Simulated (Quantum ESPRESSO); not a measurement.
Band-structure run, with input and output: Ba₂CuHgO₄ (part 1 of 2)

- system: Ba₂CuHgO₄ (P4/mmm, 8 atoms in the cell)
- method: Kohn-Sham DFT of a periodic cell, LDA, GBRV 1.5 LDA, no spin polarisation (Quantum ESPRESSO 7.5)

The structure derives from a Materials Project entry.

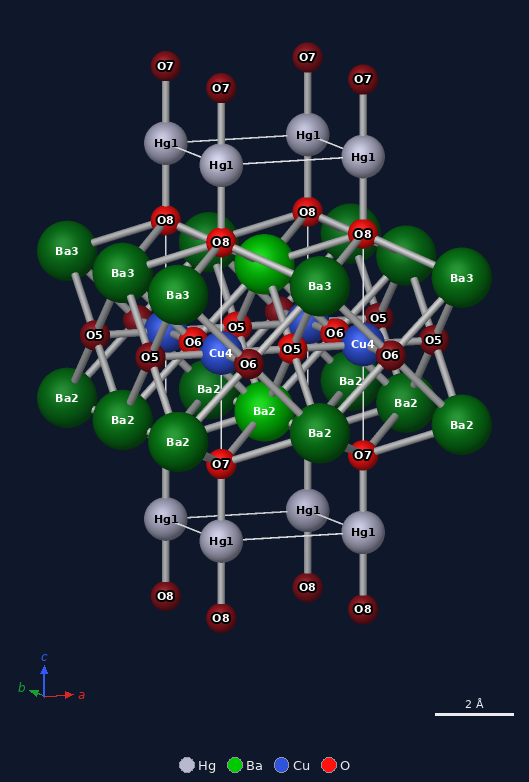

Figure 1. The structure as given in the input (ball-and-stick view of the cell of the calculation, seen slightly off an axis; neighbours outside the cell are drawn fainter; atoms are numbered from 1 in the order of the input). An atom can appear more than once, as a periodic image.

**Input**
```
&CONTROL
  calculation = 'scf'
  prefix = 'pwscf'
  outdir = './tmp'
  pseudo_dir = './pseudo'
  tprnfor = .true.
  tstress = .true.
  disk_io = 'low'
/
&SYSTEM
  ibrav = 0
  celldm(1) = 8
  nat = 8
  ntyp = 4
  ecutwfc = 56
  ecutrho = 448
  nbnd = 49
  occupations = 'smearing'
  smearing = 'fd'
  degauss = 0.00367493
/
&ELECTRONS
  conv_thr = 1.6d-09
  electron_maxstep = 120
  mixing_beta = 0.5
/
ATOMIC_SPECIES
Hg   200.5920 hg_lda_v1.uspp.F.UPF
Ba   137.3270 ba_lda_v1.uspp.F.UPF
Cu    63.5460 cu_lda_v1.2.uspp.F.UPF
O     15.9990 o_lda_v1.2.uspp.F.UPF
CELL_PARAMETERS alat
  0.9292052640758   0.0000000000000   0.0000000000000
  0.0000000000000   0.9292052640758   0.0000000000000
  0.0000000000000   0.0000000000000   2.3214345302281
ATOMIC_POSITIONS crystal
Hg     0.0000000000    0.0000000000    0.0000000000
Ba     0.5000000000    0.5000000000    0.3044030000
Ba     0.5000000000    0.5000000000    0.6955970000
Cu     0.0000000000    0.0000000000    0.5000000000
O      0.5000000000    0.0000000000    0.5000000000
O      0.0000000000    0.5000000000    0.5000000000
O      0.0000000000    0.0000000000    0.2050290000
O      0.0000000000    0.0000000000    0.7949710000
K_POINTS automatic
7 7 3 0 0 0
```

**File bands.in**
```
&CONTROL
  calculation = 'bands'
  prefix = 'pwscf'
  outdir = './tmp'
  pseudo_dir = './pseudo'
  disk_io = 'low'
  verbosity = 'high'
/
&SYSTEM
  ibrav = 0
  celldm(1) = 8
  nat = 8
  ntyp = 4
  ecutwfc = 56
  ecutrho = 448
  nbnd = 49
  occupations = 'smearing'
  smearing = 'fd'
  degauss = 0.00367493
/
&ELECTRONS
  conv_thr = 1d-08
  electron_maxstep = 120
  mixing_beta = 0.5
  diago_full_acc = .true.
  startingwfc = 'random'
/
ATOMIC_SPECIES
Hg   200.5920 hg_lda_v1.uspp.F.UPF
Ba   137.3270 ba_lda_v1.uspp.F.UPF
Cu    63.5460 cu_lda_v1.2.uspp.F.UPF
O     15.9990 o_lda_v1.2.uspp.F.UPF
CELL_PARAMETERS alat
  0.9292052640758   0.0000000000000   0.0000000000000
  0.0000000000000   0.9292052640758   0.0000000000000
  0.0000000000000   0.0000000000000   2.3214345302281
ATOMIC_POSITIONS crystal
Hg     0.0000000000    0.0000000000    0.0000000000
Ba     0.5000000000    0.5000000000    0.3044030000
Ba     0.5000000000    0.5000000000    0.6955970000
Cu     0.0000000000    0.0000000000    0.5000000000
O      0.5000000000    0.0000000000    0.5000000000
O      0.0000000000    0.5000000000    0.5000000000
O      0.0000000000    0.0000000000    0.2050290000
O      0.0000000000    0.0000000000    0.7949710000
K_POINTS crystal
60
 0.0000000000  0.0000000000  0.0000000000 1
 0.0000000000  0.0833333333  0.0000000000 1
 0.0000000000  0.1666666667  0.0000000000 1
 0.0000000000  0.2500000000  0.0000000000 1
 0.0000000000  0.3333333333  0.0000000000 1
 0.0000000000  0.4166666667  0.0000000000 1
 0.0000000000  0.5000000000  0.0000000000 1
 0.0714285714  0.5000000000  0.0000000000 1
 0.1428571429  0.5000000000  0.0000000000 1
 0.2142857143  0.5000000000  0.0000000000 1
 0.2857142857  0.5000000000  0.0000000000 1
 0.3571428571  0.5000000000  0.0000000000 1
 0.4285714286  0.5000000000  0.0000000000 1
 0.5000000000  0.5000000000  0.0000000000 1
 0.4500000000  0.4500000000  0.0000000000 1
 0.4000000000  0.4000000000  0.0000000000 1
 0.3500000000  0.3500000000  0.0000000000 1
 0.3000000000  0.3000000000  0.0000000000 1
 0.2500000000  0.2500000000  0.0000000000 1
 0.2000000000  0.2000000000  0.0000000000 1
 0.1500000000  0.1500000000  0.0000000000 1
 0.1000000000  0.1000000000  0.0000000000 1
 0.0500000000  0.0500000000  0.0000000000 1
 0.0000000000  0.0000000000  0.0000000000 1
 0.0000000000  0.0000000000  0.2500000000 1
 0.0000000000  0.0000000000  0.5000000000 1
 0.0000000000  0.0714285714  0.5000000000 1
 0.0000000000  0.1428571429  0.5000000000 1
 0.0000000000  0.2142857143  0.5000000000 1
 0.0000000000  0.2857142857  0.5000000000 1
 0.0000000000  0.3571428571  0.5000000000 1
 0.0000000000  0.4285714286  0.5000000000 1
 0.0000000000  0.5000000000  0.5000000000 1
 0.0625000000  0.5000000000  0.5000000000 1
 0.1250000000  0.5000000000  0.5000000000 1
 0.1875000000  0.5000000000  0.5000000000 1
 0.2500000000  0.5000000000  0.5000000000 1
 0.3125000000  0.5000000000  0.5000000000 1
 0.3750000000  0.5000000000  0.5000000000 1
 0.4375000000  0.5000000000  0.5000000000 1
 0.5000000000  0.5000000000  0.5000000000 1
 0.4583333333  0.4583333333  0.5000000000 1
 0.4166666667  0.4166666667  0.5000000000 1
 0.3750000000  0.3750000000  0.5000000000 1
 0.3333333333  0.3333333333  0.5000000000 1
 0.2916666667  0.2916666667  0.5000000000 1
 0.2500000000  0.2500000000  0.5000000000 1
 0.2083333333  0.2083333333  0.5000000000 1
 0.1666666667  0.1666666667  0.5000000000 1
 0.1250000000  0.1250000000  0.5000000000 1
 0.0833333333  0.0833333333  0.5000000000 1
 0.0416666667  0.0416666667  0.5000000000 1
 0.0000000000  0.0000000000  0.5000000000 1
 0.0000000000  0.5000000000  0.0000000000 1
 0.0000000000  0.5000000000  0.1666666667 1
 0.0000000000  0.5000000000  0.3333333333 1
 0.0000000000  0.5000000000  0.5000000000 1
 0.5000000000  0.5000000000  0.0000000000 1
 0.5000000000  0.5000000000  0.2500000000 1
 0.5000000000  0.5000000000  0.5000000000 1
```

Machine: 2 threads of Intel Xeon (Granite Rapids), 64 GiB of memory available, shared host.

Run as:
```bash
OMP_NUM_THREADS=1 mpirun -n 2 pw.x -nk 2 -in pw.in > pw.out
OMP_NUM_THREADS=1 mpirun -n 2 pw.x -nk 2 -in bands.in > bands.out
```

**What the program printed**
```
This program is part of the open-source Quantum ESPRESSO suite
     for quantum simulation of materials; please cite
         "P. Giannozzi et al., J. Phys.:Condens. Matter 21 395502 (2009);
         "P. Giannozzi et al., J. Phys.:Condens. Matter 29 465901 (2017);
         "P. Giannozzi et al., J. Chem. Phys. 152 154105 (2020);
          URL
     in publications or presentations arising from this work. More details at

     Message from routine setup:
     using ibrav=0 with symmetry is DISCOURAGED, use correct ibrav instead

     K-points division:     npool     =       2
     Subspace diagonalization in iterative solution of the eigenvalue problem:
     a serial algorithm will be used

     G-vector sticks info
     --------------------
     sticks:   dense  smooth     PW     G-vecs:    dense   smooth      PW
     Sum        1969     981    285               164125    58141    8923

     Using Slab Decomposition

     bravais-lattice index     =            0
     lattice parameter (alat)  =       8.0000  a.u.
     unit-cell volume          =    1026.2419 (a.u.)^3
     number of atoms/cell      =            8
     number of atomic types    =            4
     number of electrons       =        75.00
     number of Kohn-Sham states=           49
     kinetic-energy cutoff     =      56.0000  Ry
     charge density cutoff     =     448.0000  Ry
     scf convergence threshold =      1.6E-09
     mixing beta               =       0.5000
     number of iterations used =            8  plain     mixing
     Exchange-correlation= SLA  PZ   NOGX NOGC
                           (   1   1   0   0   0   0   0)

     celldm(1)=   8.000000  celldm(2)=   0.000000  celldm(3)=   0.000000
     celldm(4)=   0.000000  celldm(5)=   0.000000  celldm(6)=   0.000000

     crystal axes: (cart. coord. in units of alat)
               a(1) = (   0.929205   0.000000   0.000000 )
               a(2) = (   0.000000   0.929205   0.000000 )
               a(3) = (   0.000000   0.000000   2.321435 )

     reciprocal axes: (cart. coord. in units 2 pi/alat)
               b(1) = (  1.076188  0.000000  0.000000 )
               b(2) = (  0.000000  1.076188  0.000000 )
               b(3) = (  0.000000  0.000000  0.430768 )

     PseudoPot. # 1 for Hg read from file:
     hg_lda_v1.uspp.F.UPF
     Pseudo is Ultrasoft + core correction, Zval = 12.0
     Generated by new atomic code, or converted to UPF format
     Using radial grid of  985 points,  6 beta functions with:
                l(1) =   0
                l(2) =   0
                l(3) =   1
                l(4) =   1
                l(5) =   2
                l(6) =   2
     Q(r) pseudized with  8 coefficients,  rinner =    2.000   2.000   2.000
                                                       2.000   2.000

     PseudoPot. # 2 for Ba read from file:
     ba_lda_v1.uspp.F.UPF
     Pseudo is Ultrasoft + core correction, Zval = 10.0
     Generated by new atomic code, or converted to UPF format
     Using radial grid of  907 points,  7 beta functions with:
                l(1) =   0
                l(2) =   0
                l(3) =   1
                l(4) =   1
                l(5) =   2
                l(6) =   2
                l(7) =   3
     Q(r) pseudized with  6 coefficients,  rinner =    1.700   1.700   1.700
                                                       1.700   1.700   1.700
                                                       1.700

     PseudoPot. # 3 for Cu read from file:
     cu_lda_v1.2.uspp.F.UPF
     Pseudo is Ultrasoft + core correction, Zval = 19.0
     Generated by new atomic code, or converted to UPF format
     Using radial grid of  867 points,  6 beta functions with:
                l(1) =   0
                l(2) =   0
                l(3) =   1
                l(4) =   1
                l(5) =   2
                l(6) =   2
     Q(r) pseudized with  8 coefficients,  rinner =    1.150   1.150   1.150
                                                       1.150   1.150

     PseudoPot. # 4 for O  read from file:
     o_lda_v1.2.uspp.F.UPF
     Pseudo is Ultrasoft + core correction, Zval =  6.0
     Generated by new atomic code, or converted to UPF format
     Using radial grid of  737 points,  5 beta functions with:
                l(1) =   0
                l(2) =   0
                l(3) =   1
                l(4) =   1
                l(5) =   2
     Q(r) pseudized with  8 coefficients,  rinner =    0.900   0.900   0.900
                                                       0.900   0.900

     atomic species   valence    mass     pseudopotential
     Hg               12.00   200.59200     Hg( 1.00)
     Ba               10.00   137.32700     Ba( 1.00)
     Cu               19.00    63.54600     Cu( 1.00)
     O                 6.00    15.99900     O ( 1.00)

     16 Sym. Ops., with inversion, found

   Cartesian axes

     site n.     atom                  positions (alat units)
         1        Hg     tau(   1) = (   0.0000000   0.0000000   0.0000000  )
         2        Ba     tau(   2) = (   0.4646026   0.4646026   0.7066516  )
         3        Ba     tau(   3) = (   0.4646026   0.4646026   1.6147829  )
         4        Cu     tau(   4) = (   0.0000000   0.0000000   1.1607173  )
         5        O      tau(   5) = (   0.4646026   0.0000000   1.1607173  )
         6        O      tau(   6) = (   0.0000000   0.4646026   1.1607173  )
         7        O      tau(   7) = (   0.0000000   0.0000000   0.4759614  )
         8        O      tau(   8) = (   0.0000000   0.0000000   1.8454731  )

     number of k points=    20  Fermi-Dirac smearing, width (Ry)=  0.0037
                       cart. coord. in units 2pi/alat
        k(    1) = (   0.0000000   0.0000000   0.0000000), wk =   0.0136054
        k(    2) = (   0.0000000   0.0000000   0.1435894), wk =   0.0272109
        k(    3) = (   0.0000000   0.1537412   0.0000000), wk =   0.0544218
        k(    4) = (   0.0000000   0.1537412   0.1435894), wk =   0.1088435
        k(    5) = (   0.0000000   0.3074824   0.0000000), wk =   0.0544218
        k(    6) = (   0.0000000   0.3074824   0.1435894), wk =   0.1088435
        k(    7) = (   0.0000000   0.4612236   0.0000000), wk =   0.0544218
        k(    8) = (   0.0000000   0.4612236   0.1435894), wk =   0.1088435
        k(    9) = (   0.1537412   0.1537412   0.0000000), wk =   0.0544218
        k(   10) = (   0.1537412   0.1537412   0.1435894), wk =   0.1088435
        k(   11) = (   0.1537412   0.3074824   0.0000000), wk =   0.1088435
        k(   12) = (   0.1537412   0.3074824   0.1435894), wk =   0.2176871
        k(   13) = (   0.1537412   0.4612236   0.0000000), wk =   0.1088435
        k(   14) = (   0.1537412   0.4612236   0.1435894), wk =   0.2176871
        k(   15) = (   0.3074824   0.3074824   0.0000000), wk =   0.0544218
        k(   16) = (   0.3074824   0.3074824   0.1435894), wk =   0.1088435
        k(   17) = (   0.3074824   0.4612236   0.0000000), wk =   0.1088435
        k(   18) = (   0.3074824   0.4612236   0.1435894), wk =   0.2176871
        k(   19) = (   0.4612236   0.4612236   0.0000000), wk =   0.0544218
        k(   20) = (   0.4612236   0.4612236   0.1435894), wk =   0.1088435

     Dense  grid:   164125 G-vectors     FFT dimensions: (  54,  54, 125)

     Smooth grid:    58141 G-vectors     FFT dimensions: (  36,  36,  90)

     Initial potential from superposition of free atoms

     starting charge      73.9745, renormalised to      75.0000

     negative rho (up, down):  1.985E-01 0.000E+00
     Starting wfcs are   64 randomized atomic wfcs

     Self-consistent Calculation

     iteration #  1     ecut=    56.00 Ry     beta= 0.50
     Davidson diagonalization with overlap
     ethr =  1.00E-02,  avg # of iterations =  3.1

     negative rho (up, down):  1.875E-01 0.000E+00

     total energy              =    -766.42188499 Ry
     estimated scf accuracy    <      22.96583245 Ry

     iteration #  2     ecut=    56.00 Ry     beta= 0.50
     Davidson diagonalization with overlap
     ethr =  1.00E-02,  avg # of iterations =  7.0

     negative rho (up, down):  1.850E-01 0.000E+00

     total energy              =    -738.28560647 Ry
     estimated scf accuracy    <     651.29106365 Ry

     iteration #  3     ecut=    56.00 Ry     beta= 0.50
     Davidson diagonalization with overlap
     ethr =  1.00E-02,  avg # of iterations =  7.5

     negative rho (up, down):  1.838E-01 0.000E+00

     total energy              =    -781.11227722 Ry
     estimated scf accuracy    <       5.80822694 Ry

     iteration #  4     ecut=    56.00 Ry     beta= 0.50
     Davidson diagonalization with overlap
     ethr =  7.74E-03,  avg # of iterations =  2.0

     negative rho (up, down):  1.833E-01 0.000E+00

     total energy              =    -781.40737394 Ry
     estimated scf accuracy    <       0.96054798 Ry

     iteration #  5     ecut=    56.00 Ry     beta= 0.50
     Davidson diagonalization with overlap
     ethr =  1.28E-03,  avg # of iterations =  1.6

     negative rho (up, down):  1.825E-01 0.000E+00

     total energy              =    -781.34952398 Ry
     estimated scf accuracy    <       0.65545997 Ry

     iteration #  6     ecut=    56.00 Ry     beta= 0.50
     Davidson diagonalization with overlap
     ethr =  8.74E-04,  avg # of iterations =  1.2

     negative rho (up, down):  1.817E-01 0.000E+00

     total energy              =    -781.32780638 Ry
     estimated scf accuracy    <       0.20472619 Ry

     iteration #  7     ecut=    56.00 Ry     beta= 0.50
     Davidson diagonalization with overlap
     ethr =  2.73E-04,  avg # of iterations =  3.2

     negative rho (up, down):  1.809E-01 0.000E+00

     total energy              =    -781.30142207 Ry
     estimated scf accuracy    <       0.17025604 Ry

     iteration #  8     ecut=    56.00 Ry     beta= 0.50
     Davidson diagonalization with overlap
     ethr =  2.27E-04,  avg # of iterations =  2.5

     negative rho (up, down):  1.802E-01 0.000E+00

     total energy              =    -781.30056425 Ry
     estimated scf accuracy    <       0.04313848 Ry

     iteration #  9     ecut=    56.00 Ry     beta= 0.50
     Davidson diagonalization with overlap
     ethr =  5.75E-05,  avg # of iterations =  7.0

     negative rho (up, down):  1.801E-01 0.000E+00

     total energy              =    -781.30155781 Ry
     estimated scf accuracy    <       0.01877509 Ry

     iteration # 10     ecut=    56.00 Ry     beta= 0.50
     Davidson diagonalization with overlap
     ethr =  2.50E-05,  avg # of iterations =  2.6

     negative rho (up, down):  1.797E-01 0.000E+00

     total energy              =    -781.29951848 Ry
     estimated scf accuracy    <       0.01263027 Ry

     iteration # 11     ecut=    56.00 Ry     beta= 0.50
     Davidson diagonalization with overlap
     ethr =  1.68E-05,  avg # of iterations =  3.6

     negative rho (up, down):  1.792E-01 0.000E+00

     total energy              =    -781.29759050 Ry
     estimated scf accuracy    <       0.00529500 Ry

     iteration # 12     ecut=    56.00 Ry     beta= 0.50
     Davidson diagonalization with overlap
     ethr =  7.06E-06,  avg # of iterations =  7.8

     negative rho (up, down):  1.793E-01 0.000E+00

     total energy              =    -781.29857554 Ry
     estimated scf accuracy    <       0.00003745 Ry

     iteration # 13     ecut=    56.00 Ry     beta= 0.50
     Davidson diagonalization with overlap
     ethr =  4.99E-08,  avg # of iterations =  4.2

     negative rho (up, down):  1.793E-01 0.000E+00

     total energy              =    -781.29859308 Ry
     estimated scf accuracy    <       0.00002431 Ry

     iteration # 14     ecut=    56.00 Ry     beta= 0.50
     Davidson diagonalization with overlap
     ethr =  3.24E-08,  avg # of iterations =  1.1

     negative rho (up, down):  1.793E-01 0.000E+00
```

Run time: the LDA band structure behind this (8 atoms in its input) took 4.6 min (wall time) on 2 MPI ranks of Intel Xeon 6975P-C (Granite Rapids). The machine was shared with other jobs.
